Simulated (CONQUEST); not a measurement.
Run report: NaI, converge calculation

System: NaI (4 atoms in the cell).
Method: Kohn-Sham DFT of a periodic cell, LDA, PseudoDojo NC LDA, no spin polarisation (CONQUEST 1.3).

The structure derives from an entry of the Crystallography Open Database. It belongs to a series of runs on one base structure; here: multisite_range = 12.

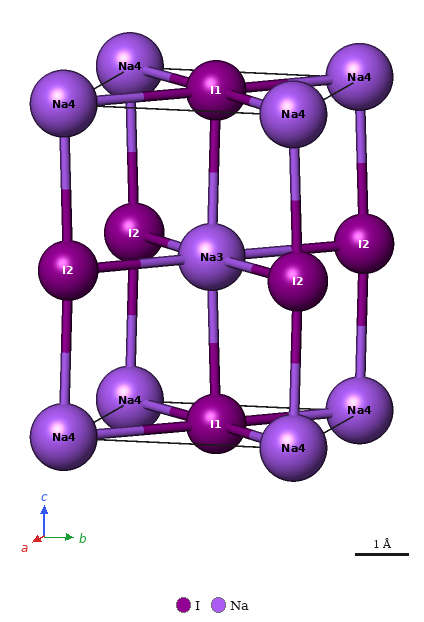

The input geometry (ball-and-stick view of the cell of the calculation, seen slightly off an axis; atoms are numbered from 1 in the order of the input). Near neighbours in the crystal (not all of them lie inside the picture): I has 6 Na at 3.15 to 3.32 Å; Na has 6 I at 3.15 to 3.32 Å.

Key numbers:

| quantity | value |
| --- | --- |
| outcome | converged |
| space group (tolerance 0.01 Å) | Cm (8) |
| electrons treated | 32 |
| free energy | −3195.0212 eV |
| Fermi energy of the self-consistent step | −3.794 eV |
| gap on the k-point mesh | 3.42 eV |
| pressure | −1.38 GPa |
| largest force (length of the vector) | 0.079 eV/Å |
| hardware | 1 thread of AMD EPYC (Zen 4), 24 GiB of memory available, shared host |
| wall time | 31 s |
| peak memory | 0.82 GiB |

The input:
```
IO.Title NaI
IO.Coordinates coords.dat
IO.FractionalAtomicCoords T
IO.Iprint 2
IO.Iprint_init 1
General.NumberOfSpecies 2
General.PseudopotentialType hamann
AtomMove.TypeOfRun static
AtomMove.FullStress T
Grid.GridCutoff 120
DM.SolutionMethod diagon
Diag.MPMesh T
Diag.GammaCentred T
Diag.MPMeshX 4
Diag.MPMeshY 4
Diag.MPMeshZ 3
Diag.kT 0.00183747
minE.SCTolerance 1e-6
Basis.MultisiteSF T
Multisite.LFD T
Multisite.Smear T
SC.MaxIters 100
IO.AtomChargeOutput T
%block ChemicalSpeciesLabel
1 126.900 I
2 22.990 Na
%endblock
%block I
Atom.NumberOfSupports 4
Atom.MultisiteRange 12
Atom.LFDRange 12
%endblock
%block Na
Atom.NumberOfSupports 5
Atom.MultisiteRange 12
Atom.LFDRange 12
%endblock
```

Launch command:
```bash
OMP_NUM_THREADS=1 Conquest
```

Output:
```
Simulation cell dimensions:     8.6492 a0 x     8.6492 a0 x    12.2318 a0

      Atomic coordinates (a0)
         Atom         X         Y         Z  Species
            1    4.1950    4.3647    0.0179        1
            2    8.5196    0.0401    6.1338        1
            3    4.2650    4.2158    6.1429        2
            4    8.5896    8.5404    0.0270        2

         Monkhorst-Pack mesh:   4 x   4 x   3 gamma-centred
        This calculation includes non-local pseudopotentials,
         with a maximum core radius of     10.33301948

    Job title: NaI
    Job to be run: static calculation

    Ground state search:
      Support functions represented with PAO basis
      Multi-site SFs used with local filter diagonalisation
      Non-spin-polarised electrons
      Solving for the K matrix using diagonalisation
      Using Fermi-Dirac smearing

    Integration grid size:     48 x   48 x   64

    Integration grid spacing:  0.180 a0 x 0.180 a0 x 0.191 a0

    Number of species:  2
    --------------------------------------------------------
    |   #  mass (au)  Charge (e)  SF Rad (a0)  NSF  Label  |
    --------------------------------------------------------
    |   1    126.900       7.000       18.503    4  I      |
    |   2     22.990       9.000       22.333    5  Na     |
    --------------------------------------------------------

          PAOs are contracted to multi-site support functions
          SCF tolerance:                 0.00000100
          SCF iterations:               100

    LibXC version:  6. 2. 2
    Using the LDA functional Slater exchange
    Using the LDA functional Perdew & Wang

           radial cut-off to be used is taken to be max PAO cut-off radius for this species:    6.503269

           greatest ang. mom. for making density from PAOs:  2

           radial cut-off to be used is taken to be max PAO cut-off radius for this species:   10.333019

           greatest ang. mom. for making density from PAOs:  1
    Minimum blocs/proc is     2304. Maximum blocs/proc is     2304
    set_atom_dens: In set_atomic_density, electrons :      32.000000000000
 matrix_size & matrix_size_padH =           18          18
    Init_SFcoeff: Time for making initial multi-site SF coeffficients:         154.81434000 ms

    Screened ion int: energy:     -93.381614270822 Ha

    new_SC_potl: Starting.  Tolerance:  0.10000E-05

    PulayMixSC: Starting Pulay mixing, A_up =  0.500 A_dn =  0.500
    PulayMixSC: Spin non-polarised calculation.
    Init_SFcoeff: Time for making initial multi-site SF coeffficients:         150.23780900 ms
          Harris-Foulkes Energy            :      -117.421126055803995 Ha
          (TS=0 as O(N) or entropic contribution is negligible)
          DFT Total Energy                 :      -117.411328408590862 Ha
          Total number of electrons        :        31.999999999999524
    PulayMixSC: Pulay iteration     1 residual:              0.13697E-02
    Init_SFcoeff: Time for making initial multi-site SF coeffficients:         150.26897000 ms
          Harris-Foulkes Energy            :      -117.415439319870444 Ha
          (TS=0 as O(N) or entropic contribution is negligible)
          DFT Total Energy                 :      -117.414713416378376 Ha
          Total number of electrons        :        32.000016175654800
    PulayMixSC: Pulay iteration     2 residual:              0.48691E-03
    Init_SFcoeff: Time for making initial multi-site SF coeffficients:         150.16807000 ms
          Harris-Foulkes Energy            :      -117.414907198912687 Ha
          (TS=0 as O(N) or entropic contribution is negligible)
          DFT Total Energy                 :      -117.414882923855558 Ha
          Total number of electrons        :        32.000027438968651
    PulayMixSC: Pulay iteration     3 residual:              0.12605E-03
    Init_SFcoeff: Time for making initial multi-site SF coeffficients:         150.02394900 ms
          Harris-Foulkes Energy            :      -117.414863095338958 Ha
          (TS=0 as O(N) or entropic contribution is negligible)
          DFT Total Energy                 :      -117.414862884943986 Ha
          Total number of electrons        :        32.000031951760612
    PulayMixSC: Pulay iteration     4 residual:              0.27200E-04
    Init_SFcoeff: Time for making initial multi-site SF coeffficients:         151.36385000 ms
          Harris-Foulkes Energy            :      -117.414864859543854 Ha
          (TS=0 as O(N) or entropic contribution is negligible)
          DFT Total Energy                 :      -117.414864858941556 Ha
          Total number of electrons        :        32.000033171713589
    PulayMixSC: Pulay iteration     5 residual:              0.57784E-06
    PulayMixSC: Reached SCF tolerance of  0.57784E-06 after      5 iterations
      | Number of electrons      =        32.000033
      |* band energy as 2Tr[K.H] =       -27.391233247750190 Ha
      |  screened ion-ion energy =       -93.381614270821615 Ha
      |  Ha correction           =         0.712783049392634 Ha
      |  XC correction           =         2.645201631932288 Ha
      |* Harris-Foulkes energy   =      -117.414864859543854 Ha
      |* DFT total energy        =      -117.414864858941556 Ha
      |  estimated accuracy      =        -0.000000000602299 Ha

    force: Forces on atoms (Ha/a0)
    force:  Atom   X              Y              Z
    force:     1   0.0006790464  -0.0013594421   0.0001679446
    force:     2   0.0006790464  -0.0013594421   0.0001679446
    force:     3  -0.0006475408   0.0013097036  -0.0000627648
    force:     4  -0.0006475408   0.0013097036  -0.0000627648

    force: Maximum force :        0.00135944(Ha/a0) on atom         2 in y direction
    force: Force Residual:        0.00149599 Ha/a0
    force: Total stress:          1.33398113     0.05689203     0.00211769 GPa
                             0.05689200     1.34768832    -0.00283546
                             0.00209573    -0.00281531     1.46322321
    force: Average pressure:     -1.38163089 GPa

    force: Finished force
    get_E_and_F: Change in energy during last step of electronic optimisation: -0.17642E-05

    BIBLIOGRAPHY: Please consider citing the following references in the conquest.bib file

    CONQUEST:         Bowler2002pt, Miyazaki2004, Nakata2020
    Basis:            Bowler2019, Nakata2014, Nakata2015
    DM:               Bowler:2006xr
    Pseudopotentials: Hamann2013, Bowler2019
    XC references from LibXC:
      P. A. M. Dirac.,  Math. Proc. Cambridge Philos. Soc. 26, 376 (1930)
```

File coords.dat:
```
    8.6492023441     0.0000000000     0.0000000000
    0.0000000000     8.6492023441     0.0000000000
    0.0000000000     0.0000000000    12.2318192595
4
  0.4850170000   0.5046340000   0.0014650000 1 T T T
  0.9850170000   0.0046340000   0.5014650000 1 T T T
  0.4931125000   0.4874195000   0.5022095000 2 T T T
  0.9931125000   0.9874195000   0.0022095000 2 T T T
```

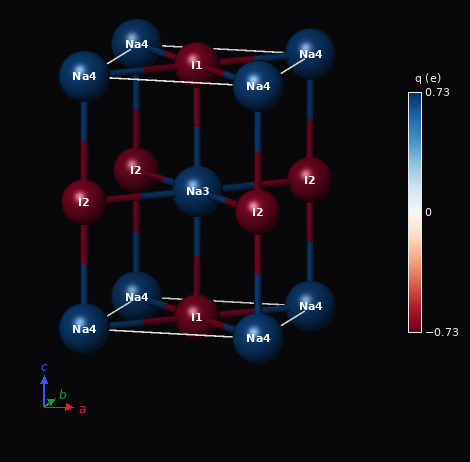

Mulliken charges, as the colour of each atom (ball-and-stick view of the cell of the calculation, seen slightly off an axis; atoms are numbered from 1 in the order of the input). By element: I −0.70 and Na +0.70 e.
